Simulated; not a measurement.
# Al_Si (−1) in a 126-atom cell of Si3N4 (P6_3/m)

Aim: the structure, spin and electronic states of Al_Si in Si3N4 (P6_3/m) with charge −1. The model is a cell of 126 host atoms with 1 Si taken out and 1 Al put in.

Main program and level: unnamed code; plane-wave PAW DFT, PBEsol; relaxation and single points of a defect supercell at fixed charge in a uniform background.

## 1. The starting structure

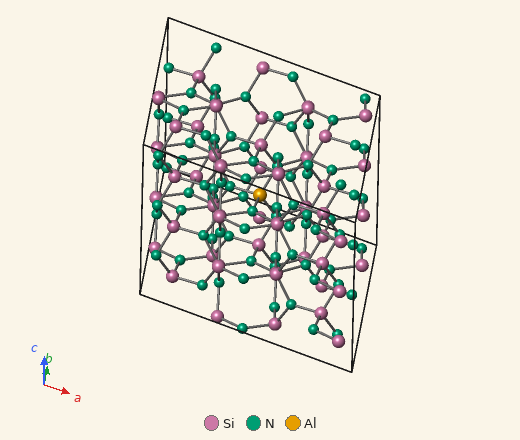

Start, viewed slightly off an axis; silicon pink, nitrogen teal, aluminium orange. Some periodic images of atoms are drawn too.

The cell holds 126 atoms: 53 Si, 72 N and 1 Al. Its edges and angles: a = 13.206 Å, b = 13.206 Å, c = 8.731 Å, α = 90.0°, β = 90.0°, γ = 120.0°. It derives from Si3N4 (space group P6_3/m). Nearest the centre at fractional (0.353, 0.473, 0.583): Al44 at 0.00 Å, N62 at 1.73 Å, N113 at 1.74 Å, N71 at 1.74 Å, N67 at 1.74 Å, Si86 at 2.91 Å, Si2 at 2.91 Å, Si56 at 3.00 Å. The cell carries charge −1.

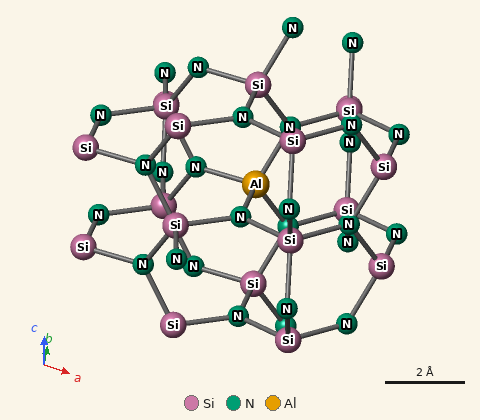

The atoms within 5 Å of the centre.

Screening for the image-charge correction: ε∞ = (4.29, 4.29, 4.37), ε0 = (8.29, 8.29, 8.25), from a response run on this crystal (DFPT, PBEsol) at that run's own cell.

The cell's shortest repeat is 8.7 Å.

## 2. Relaxation, PBEsol

Each atom starts 0.05 Å or so off its site in a random direction: a symmetric start keeps its symmetry, and would miss off-centre moves and Jahn–Teller distortions. Forces are taken at one point at (¼, ¼, ¼). The cell holds 1 electron more than the neutral one, with a uniform background that keeps it neutral on the whole.

File qm1.relax/input.yaml:

```yaml
crystal:
  lattice:
    - [11.43668588, 6.60297367, 0.0]
    - [-11.43668588, 6.60297367, 0.0]
    - [0.0, 0.0, 8.73076733]
  atoms:
    - { symbol: Si, position: [0.01950046, 0.80655545, 0.25] }
    - { symbol: Si, position: [0.3528338, 0.47322211, 0.25] }
    - { symbol: Si, position: [0.68616713, 0.13988878, 0.25] }
    - { symbol: Si, position: [0.21294502, 0.01950046, 0.08333333] }
    - { symbol: Si, position: [0.54627835, 0.68616713, 0.08333333] }
    - { symbol: Si, position: [0.87961168, 0.3528338, 0.08333333] }
    - { symbol: Si, position: [0.13988878, 0.45372165, 0.08333333] }
    - { symbol: Si, position: [0.47322211, 0.12038832, 0.08333333] }
    - { symbol: Si, position: [0.80655545, 0.78705498, 0.08333333] }
    - { symbol: Si, position: [0.19344455, 0.21294502, 0.25] }
    - { symbol: Si, position: [0.52677789, 0.87961168, 0.25] }
    - { symbol: Si, position: [0.86011122, 0.54627835, 0.25] }
    - { symbol: Si, position: [0.12038832, 0.6471662, 0.25] }
    - { symbol: Si, position: [0.45372165, 0.31383287, 0.25] }
    - { symbol: Si, position: [0.78705498, 0.98049954, 0.25] }
    - { symbol: Si, position: [0.31383287, 0.86011122, 0.08333333] }
    - { symbol: Si, position: [0.6471662, 0.52677789, 0.08333333] }
    - { symbol: Si, position: [0.98049954, 0.19344455, 0.08333333] }
    - { symbol: "N", position: [0.0, 0.66666667, 0.25] }
    - { symbol: "N", position: [0.33333333, 0.33333333, 0.25] }
    - { symbol: "N", position: [0.66666667, 0.0, 0.25] }
    - { symbol: "N", position: [0.0, 0.33333333, 0.08333333] }
    - { symbol: "N", position: [0.33333333, 0.0, 0.08333333] }
    - { symbol: "N", position: [0.66666667, 0.66666667, 0.08333333] }
    - { symbol: "N", position: [0.21345843, 0.45653274, 0.25] }
    - { symbol: "N", position: [0.54679176, 0.12319941, 0.25] }
    - { symbol: "N", position: [0.8801251, 0.78986608, 0.25] }
    - { symbol: "N", position: [0.09025902, 0.8801251, 0.08333333] }
    - { symbol: "N", position: [0.42359235, 0.54679176, 0.08333333] }
    - { symbol: "N", position: [0.75692569, 0.21345843, 0.08333333] }
    - { symbol: "N", position: [0.12319941, 0.57640765, 0.08333333] }
    - { symbol: "N", position: [0.45653274, 0.24307431, 0.08333333] }
    - { symbol: "N", position: [0.78986608, 0.90974098, 0.08333333] }
    - { symbol: "N", position: [0.21013392, 0.09025902, 0.25] }
    - { symbol: "N", position: [0.54346726, 0.75692569, 0.25] }
    - { symbol: "N", position: [0.87680059, 0.42359235, 0.25] }
    - { symbol: "N", position: [0.1198749, 0.21013392, 0.08333333] }
    - { symbol: "N", position: [0.45320824, 0.87680059, 0.08333333] }
    - { symbol: "N", position: [0.78654157, 0.54346726, 0.08333333] }
    - { symbol: "N", position: [0.24307431, 0.78654157, 0.25] }
    - { symbol: "N", position: [0.57640765, 0.45320824, 0.25] }
    - { symbol: "N", position: [0.90974098, 0.1198749, 0.25] }
    - { symbol: Si, position: [0.01950046, 0.80655545, 0.58333333] }
    - { symbol: Al, position: [0.3528338, 0.47322211, 0.58333333] }
    - { symbol: Si, position: [0.68616713, 0.13988878, 0.58333333] }
    - { symbol: Si, position: [0.21294502, 0.01950046, 0.41666667] }
    - { symbol: Si, position: [0.54627835, 0.68616713, 0.41666667] }
    - { symbol: Si, position: [0.87961168, 0.3528338, 0.41666667] }
    - { symbol: Si, position: [0.13988878, 0.45372165, 0.41666667] }
    - { symbol: Si, position: [0.47322211, 0.12038832, 0.41666667] }
    - { symbol: Si, position: [0.80655545, 0.78705498, 0.41666667] }
    - { symbol: Si, position: [0.19344455, 0.21294502, 0.58333333] }
    - { symbol: Si, position: [0.52677789, 0.87961168, 0.58333333] }
    - { symbol: Si, position: [0.86011122, 0.54627835, 0.58333333] }
    - { symbol: Si, position: [0.12038832, 0.6471662, 0.58333333] }
    - { symbol: Si, position: [0.45372165, 0.31383287, 0.58333333] }
    - { symbol: Si, position: [0.78705498, 0.98049954, 0.58333333] }
    - { symbol: Si, position: [0.31383287, 0.86011122, 0.41666667] }
    - { symbol: Si, position: [0.6471662, 0.52677789, 0.41666667] }
    - { symbol: Si, position: [0.98049954, 0.19344455, 0.41666667] }
    - { symbol: "N", position: [0.0, 0.66666667, 0.58333333] }
    - { symbol: "N", position: [0.33333333, 0.33333333, 0.58333333] }
    - { symbol: "N", position: [0.66666667, 0.0, 0.58333333] }
    - { symbol: "N", position: [0.0, 0.33333333, 0.41666667] }
    - { symbol: "N", position: [0.33333333, 0.0, 0.41666667] }
    - { symbol: "N", position: [0.66666667, 0.66666667, 0.41666667] }
    - { symbol: "N", position: [0.21345843, 0.45653274, 0.58333333] }
    - { symbol: "N", position: [0.54679176, 0.12319941, 0.58333333] }
    - { symbol: "N", position: [0.8801251, 0.78986608, 0.58333333] }
    - { symbol: "N", position: [0.09025902, 0.8801251, 0.41666667] }
    - { symbol: "N", position: [0.42359235, 0.54679176, 0.41666667] }
    - { symbol: "N", position: [0.75692569, 0.21345843, 0.41666667] }
    - { symbol: "N", position: [0.12319941, 0.57640765, 0.41666667] }
    - { symbol: "N", position: [0.45653274, 0.24307431, 0.41666667] }
    - { symbol: "N", position: [0.78986608, 0.90974098, 0.41666667] }
    - { symbol: "N", position: [0.21013392, 0.09025902, 0.58333333] }
    - { symbol: "N", position: [0.54346726, 0.75692569, 0.58333333] }
    - { symbol: "N", position: [0.87680059, 0.42359235, 0.58333333] }
    - { symbol: "N", position: [0.1198749, 0.21013392, 0.41666667] }
    - { symbol: "N", position: [0.45320824, 0.87680059, 0.41666667] }
    - { symbol: "N", position: [0.78654157, 0.54346726, 0.41666667] }
    - { symbol: "N", position: [0.24307431, 0.78654157, 0.58333333] }
    - { symbol: "N", position: [0.57640765, 0.45320824, 0.58333333] }
    - { symbol: "N", position: [0.90974098, 0.1198749, 0.58333333] }
    - { symbol: Si, position: [0.01950046, 0.80655545, 0.91666667] }
    - { symbol: Si, position: [0.3528338, 0.47322211, 0.91666667] }
    - { symbol: Si, position: [0.68616713, 0.13988878, 0.91666667] }
    - { symbol: Si, position: [0.21294502, 0.01950046, 0.75] }
    - { symbol: Si, position: [0.54627835, 0.68616713, 0.75] }
    - { symbol: Si, position: [0.87961168, 0.3528338, 0.75] }
    - { symbol: Si, position: [0.13988878, 0.45372165, 0.75] }
    - { symbol: Si, position: [0.47322211, 0.12038832, 0.75] }
    - { symbol: Si, position: [0.80655545, 0.78705498, 0.75] }
    - { symbol: Si, position: [0.19344455, 0.21294502, 0.91666667] }
    - { symbol: Si, position: [0.52677789, 0.87961168, 0.91666667] }
    - { symbol: Si, position: [0.86011122, 0.54627835, 0.91666667] }
    - { symbol: Si, position: [0.12038832, 0.6471662, 0.91666667] }
    - { symbol: Si, position: [0.45372165, 0.31383287, 0.91666667] }
    - { symbol: Si, position: [0.78705498, 0.98049954, 0.91666667] }
    - { symbol: Si, position: [0.31383287, 0.86011122, 0.75] }
    - { symbol: Si, position: [0.6471662, 0.52677789, 0.75] }
    - { symbol: Si, position: [0.98049954, 0.19344455, 0.75] }
    - { symbol: "N", position: [0.0, 0.66666667, 0.91666667] }
    - { symbol: "N", position: [0.33333333, 0.33333333, 0.91666667] }
    - { symbol: "N", position: [0.66666667, 0.0, 0.91666667] }
    - { symbol: "N", position: [0.0, 0.33333333, 0.75] }
    - { symbol: "N", position: [0.33333333, 0.0, 0.75] }
    - { symbol: "N", position: [0.66666667, 0.66666667, 0.75] }
    - { symbol: "N", position: [0.21345843, 0.45653274, 0.91666667] }
    - { symbol: "N", position: [0.54679176, 0.12319941, 0.91666667] }
    - { symbol: "N", position: [0.8801251, 0.78986608, 0.91666667] }
    - { symbol: "N", position: [0.09025902, 0.8801251, 0.75] }
    - { symbol: "N", position: [0.42359235, 0.54679176, 0.75] }
    - { symbol: "N", position: [0.75692569, 0.21345843, 0.75] }
    - { symbol: "N", position: [0.12319941, 0.57640765, 0.75] }
    - { symbol: "N", position: [0.45653274, 0.24307431, 0.75] }
    - { symbol: "N", position: [0.78986608, 0.90974098, 0.75] }
    - { symbol: "N", position: [0.21013392, 0.09025902, 0.91666667] }
    - { symbol: "N", position: [0.54346726, 0.75692569, 0.91666667] }
    - { symbol: "N", position: [0.87680059, 0.42359235, 0.91666667] }
    - { symbol: "N", position: [0.1198749, 0.21013392, 0.75] }
    - { symbol: "N", position: [0.45320824, 0.87680059, 0.75] }
    - { symbol: "N", position: [0.78654157, 0.54346726, 0.75] }
    - { symbol: "N", position: [0.24307431, 0.78654157, 0.91666667] }
    - { symbol: "N", position: [0.57640765, 0.45320824, 0.91666667] }
    - { symbol: "N", position: [0.90974098, 0.1198749, 0.91666667] }
  host:
    repeats: [1, 1, 3]
    atoms:
      - { symbol: Si, position: [0.01950046, 0.80655545, 0.75] }
      - { symbol: Si, position: [0.3528338, 0.47322211, 0.75] }
      # ... 40 more atoms of the perfect host
total_charge: -1
basis:
  ecutwfc: 420
  xc_grid: 2
hamiltonian:
  xc: pbesol
  pseudopotentials: { kind: paw, paw: { folder: soft_1 }, xc_functional: pbe }
kpoints:
  mp_grid: { grid: [1, 1, 1], shift: [0.25, 0.25, 0.25] }
scf:
  occupations: { method: fixed }
  max_iter: 60
output:
  forces: true
  charged_corrections:
    epsilon: [4.29, 4.29, 4.37]
    static_epsilon: [8.29, 8.29, 8.25]
    defect_position: [0.352834, 0.473222, 0.583333]
relax:
  f_tol: 0.02
  max_steps: 80
  random_displacement: { amplitude: 0.05, seed: 5796 }
checkpoint:
  write: "../qm1.relax.run"
  compress: false
  write_wavefunctions: true
  write_every: 100000
```

Started as:

```sh
$ dft run input.yaml --threads 8 --pin off --max-ram 22609MiB --backend cpu --events-out ev --progress --plain --runs-dir out
```

Numbers of over 12 decimals in the logs are rounded to 6 here.

Output:

```text
[... repeated set-up lines and file paths are left out, and long positions are rounded to six places ...]
Engine: dft, aarch64-unknown-linux-gnu
Pseudopotentials: kind: paw
Pseudopotential: Si, paw, valence charge 4, recommended cutoff 420 eV (normal), soft_1/Si.paw
Pseudopotential: N, paw, valence charge 5, recommended cutoff 420 eV (normal), soft_1/N.paw
Pseudopotential: Al, paw, valence charge 3, recommended cutoff 420 eV (normal), soft_1/Al.paw
Functional definition: PBEsol
  exchange = pbesol_x
  correlation = pbesol_c
Crystal: 126 atoms, lattice volume = 1318.628 Å³
Basis set: ecut = 420 eV, 25805 PW (Γ), exchange–correlation on 180×180×120 points (8 copies of the dense FFT grid, shifted against one another)
Bands: 414, of which v1, the nominal top of the filled ones, is band 288 counted from 1 (287 counted from 0)
Symmetry: 1 space group operations
k-points: 1
Non-local potential: Si, projectors of the file, l = 0: 2, l = 1: 2, l = 2: 1
Non-local potential: N, projectors of the file, l = 0: 2, l = 1: 2, l = 2: 1
Non-local potential: Al, projectors of the file, l = 0: 2, l = 1: 2, l = 2: 1
PAW form: soft (Blöchl's): semilocal exchange-correlation on the pseudo side does not see the compensation charge
PAW frozen core: Si, regenerated for the run's functional, and the local potential with it (the file was generated under x = pbe(κ = 0.804, μ = 0.219515), c = pbe(β = 0.066725))
PAW frozen core: N, regenerated for the run's functional, and the local potential with it (the file was generated under x = pbe(κ = 0.804, μ = 0.219515), c = pbe(β = 0.066725))
PAW frozen core: Al, regenerated for the run's functional, and the local potential with it (the file was generated under x = pbe(κ = 0.804, μ = 0.219515), c = pbe(β = 0.066725))
PAW one-centre angular grid: Si, 110 points (default); XC on 64 Gauss nodes
PAW one-centre angular grid: N, 110 points (default); XC on 64 Gauss nodes
PAW one-centre angular grid: Al, 110 points (default); XC on 64 Gauss nodes
Initial density: superposition of atomic densities (chi_scale 0.1, normalization cell, long waves kept (reshape's long-wave potential 0.03 eV rms))
Initial wavefunctions: pseudopotential atomic-orbital guess
Functional: x = pbesol(κ = 0.804, μ = 0.123457), c = pbesol(β = 0.046)
SCF iter   1: F=—  HF=-60947.682794 eV  |F-HF|=—  |Δ(HF+E_count)|=         —  Δρ=1.47e-1  dr2=3.02e2  ethr=3.10e-3  ⟨swp⟩=7.0  Hψ=1651  notcnv=0  defer=121
preconditioner: auto → Resta (q_TF=auto, 2.377 Å⁻¹)  ε∞=3.5  [insulator: Δε(μ)=6.429 eV  Ē_g=15.370 eV  n_scr=282 (ndim 8)  ℏωp=24.5 eV  f_vac=0.009  ε∞_Penn≈3.5]
SCF iter   2: F=—  HF=-60855.961259 eV  |F-HF|=—  |Δ(HF+E_count)|=    9.17e1  Δρ=4.84e-2  dr2=1.78e1  ethr=3.10e-3  ⟨swp⟩=4.0  Hψ=939  notcnv=0  defer=123
SCF iter   3: F=—  HF=-60852.565445 eV  |F-HF|=—  |Δ(HF+E_count)|=    3.40e0  Δρ=2.36e-2  dr2=4.07e0  ethr=3.09e-3  ⟨swp⟩=2.0  Hψ=426  notcnv=0  defer=122
SCF iter   4: F=—  HF=-60851.954280 eV  |F-HF|=—  |Δ(HF+E_count)|=   6.11e-1  Δρ=2.60e-3  dr2=9.78e-2  ethr=7.07e-4  ⟨swp⟩=3.0  Hψ=583  notcnv=0  defer=124
SCF iter   5: F=—  HF=-60851.974576 eV  |F-HF|=—  |Δ(HF+E_count)|=   2.03e-2  Δρ=1.44e-3  dr2=3.05e-2  ethr=1.70e-5  ⟨swp⟩=3.0  Hψ=645  notcnv=0  defer=124
SCF iter   6: F=—  HF=-60851.981955 eV  |F-HF|=—  |Δ(HF+E_count)|=   7.38e-3  Δρ=2.99e-4  dr2=1.86e-3  ethr=5.29e-6  ⟨swp⟩=2.0  Hψ=515  notcnv=0  defer=124
SCF iter   7: F=—  HF=-60851.983806 eV  |F-HF|=—  |Δ(HF+E_count)|=   1.85e-3  Δρ=1.34e-4  dr2=3.21e-4  ethr=3.23e-7  ⟨swp⟩=2.0  Hψ=581  notcnv=0  defer=124
SCF iter   8: F=—  HF=-60851.984169 eV  |F-HF|=—  |Δ(HF+E_count)|=   3.63e-4  Δρ=9.43e-5  dr2=1.20e-4  ethr=5.57e-8  ⟨swp⟩=2.0  Hψ=581  notcnv=0  defer=124
SCF iter   9: F=-60851.984189 eV  HF=-60851.984186 eV  |F-HF|=3.25e-6  |Δ(HF+E_count)|=   1.67e-5  Δρ=1.53e-5  dr2=3.44e-6  ethr=1.74e-9  ⟨swp⟩=3.0  Hψ=1534  notcnv=0
SCF 1 converged in 9 iterations: F = -60851.984189 eV  dr2 = 3.44e-6
  greatest PAW one-centre occupation: 0.800 electrons in one spin orbital (limit 2), on the N atom at site 66 (counted from 0), in its partial waves of l = 0
relax step   1: F+E_penalty+E_count = -60851.98418889 eV  Δ(F+E_penalty+E_count) = +0.000e0 eV  max|allowed force component| = 4.991e0 eV/Å  Δτ_max = 0.0000 Å  (9 SCF iters, dr2 threshold 1.00e-5 eV, accepted)
[...]
relax step   2: F+E_penalty+E_count = -60855.69785673 eV  Δ(F+E_penalty+E_count) = -3.714e0 eV  max|allowed force component| = 2.873e0 eV/Å  Δτ_max = 0.0583 Å  (5 SCF iters, dr2 threshold 1.00e-4 eV, accepted)
relax step   3: F+E_penalty+E_count = -60857.86146894 eV  Δ(F+E_penalty+E_count) = -2.164e0 eV  max|allowed force component| = 2.094e-1 eV/Å  Δτ_max = 0.0923 Å  (6 SCF iters, dr2 threshold 1.00e-4 eV, accepted)
relax step   4: F+E_penalty+E_count = -60857.87037912 eV  Δ(F+E_penalty+E_count) = -8.910e-3 eV  max|allowed force component| = 5.018e-2 eV/Å  Δτ_max = 0.0129 Å  (5 SCF iters, dr2 threshold 2.74e-6 eV, accepted)
[...]
relax step   5: F+E_penalty+E_count = -60857.87091915 eV  Δ(F+E_penalty+E_count) = -5.400e-4 eV  max|allowed force component| = 1.291e-2 eV/Å  Δτ_max = 0.0022 Å  (5 SCF iters, accepted)
NSCF: frozen V_eff on 1 k-points
the band table was solved once a step of the walk had ended and its energy, with any forces and stress, was formed, with the checks that follow a solve (2194 applications of the Hamiltonian). They found nothing against the state; [...]
SCF converged after 5 iterations
Free energy (F): -60857.870919 eV
Harris-Foulkes:  -60857.870919 eV  (|F-HF|=1.44e-8)
Internal energy: -60857.870919 eV  (E = F + TS)
E sigma→0 (E₀):  -60857.870919 eV
Fermi energy:    8.007169 eV
--- Per-component energies (eV) ---
  E_band       = 483.462639
  E_kinetic    = 11954.746661
  E_local      = -18280.001986  (includes V_loc(G=0)·N_el)
  E_nonlocal   = 3665.207219
  E_hartree    = 6437.445806
  E_xc         = -7368.028931
  E_vxc        = -8129.258837  (∫ρ·V_xc dr)
  E_paw        = -35756.306095  (= ΣΔE_a)
  E_vpaw       = -1602.177308  (= ΣTr[D̂ρ^β])
  E_aug_tail   = 0.064648  (compensation charges beyond the density's cutoff)
  E_ewald      = -21514.713214
  E_core_change = 3.714971  (= ΣΔE_core)
  E_smearing   = -0.000000  (= −TS)
  E_closure    = -0.000000  (closes the sum)
  E_deformation_potential = -16.276322  (in the stress; not in F)
  Σ components = -60857.870919   (vs F -60857.870919, Δ=0.00e0)
--- Forces (eV/Å), atoms counted from 1 ---
  atom   1  Si    -0.00493548    -0.00165163     0.00087333
  atom   2  Si     0.00051277     0.00169335     0.00123533
  [... 41 atoms left out ...]
  atom  44  Al    -0.00062582     0.00115291     0.00186065
  [... 7 atoms left out ...]
  atom  52  Si    -0.00431536    -0.00646992     0.00115375
  [... 3 atoms left out ...]
  atom  56  Si    -0.00392788    -0.00171724    -0.00025858
  [... 5 atoms left out ...]
  atom  62  N     -0.00070606     0.00318959    -0.00094311
  [... 4 atoms left out ...]
  atom  67  N     -0.00111842     0.00226404    -0.00067079
  [... 3 atoms left out ...]
  atom  71  N      0.00126584    -0.00447934     0.00143432
  [... 14 atoms left out ...]
  atom  86  Si    -0.00000811     0.00271032    -0.00218872
  [... 2 atoms left out ...]
  atom  89  Si     0.00036378     0.00358573     0.00328572
  [... 23 atoms left out ...]
  atom 113  N      0.00085188    -0.00394932    -0.00227289
  [... 13 atoms left out ...]
  max |Σ_I F_I| component: 3.26e-5 eV/Å
--- Charged-cell corrections in eV (Makov–Payne, q = -1.000 e, ε = [8.290, 8.290, 8.250]) ---
  F (periodic)     = -60857.870919  (uncorrected; the corrections below are reported, never added to it)
  E_corr1          = +0.218289  (monopole, q²α_M/2ε̄L, of the cell on which ε is isotropic)
  F Makov-Payne    = -60857.652630  (F + E_corr1; no measured alignment; for a localised charge, not one spread in a band: unchecked)
  no potential alignment in this run, which stands beside a crystal: run the host's input off dft write-host-input, and read the two finished runs by dft place-levels (neither reads a slab, a wire or a sheet, whose cell leaves a vacuum)
--- Band table (eV) ---
  k-point 0: bands = ["-9.8857", "-9.7499", "-9.6141", "-9.2488", [... 406 left out ...] "17.1522", "17.1813", "17.1893", "17.2088"]
--- Relaxed structure (5 steps of the walk, 5 accepted, 0 SCFs on fresh bases) ---
  F+E_penalty+E_count = -60857.87091915 eV   max|allowed force component| = 1.291e-2 eV/Å
  atoms:
    - { symbol: Si, position: [0.019183, 0.806128, 0.249406] }
    - { symbol: Si, position: [0.353411, 0.474986, 0.249930] }
    [... 41 atoms left out ...]
    - { symbol: Al, position: [0.354667, 0.473730, 0.583202] }
    [... 7 atoms left out ...]
    - { symbol: Si, position: [0.193637, 0.211364, 0.583212] }
    [... 3 atoms left out ...]
    - { symbol: Si, position: [0.452485, 0.311953, 0.583217] }
    [... 5 atoms left out ...]
    - { symbol: N, position: [0.331871, 0.325223, 0.583245] }
    [... 4 atoms left out ...]
    - { symbol: N, position: [0.207247, 0.455395, 0.583212] }
    [... 3 atoms left out ...]
    - { symbol: N, position: [0.428116, 0.550321, 0.407015] }
    [... 14 atoms left out ...]
    - { symbol: Si, position: [0.353405, 0.474980, 0.916479] }
    [... 2 atoms left out ...]
    - { symbol: Si, position: [0.546650, 0.686304, 0.751772] }
    [... 23 atoms left out ...]
    - { symbol: N, position: [0.428118, 0.550323, 0.759401] }
    [... 13 atoms left out ...]
```

Run time: 86 s. Hardware: 8 threads of Arm Neoverse V2, shared host; peak memory 3.1 GiB; 11 min of CPU time.

(Continued in part 2 of 2.)

[Logs are printed without paths, hosts, clocks, repeated set-up lines and the standing remarks that a program may print on its own settings, such as how far it seeks lower states.]

[Hosts, paths, dates, database ids (printed as entryN), source tags and the programs' standing remarks are cut or masked in the printed files.]

[A defect's name tells the site on which it was built; relaxed atoms can leave that site.]

[For some hosts the program warned that the k-mesh of the response run may be too coarse for force constants and the static dielectric constant; such warnings are not shown here.]
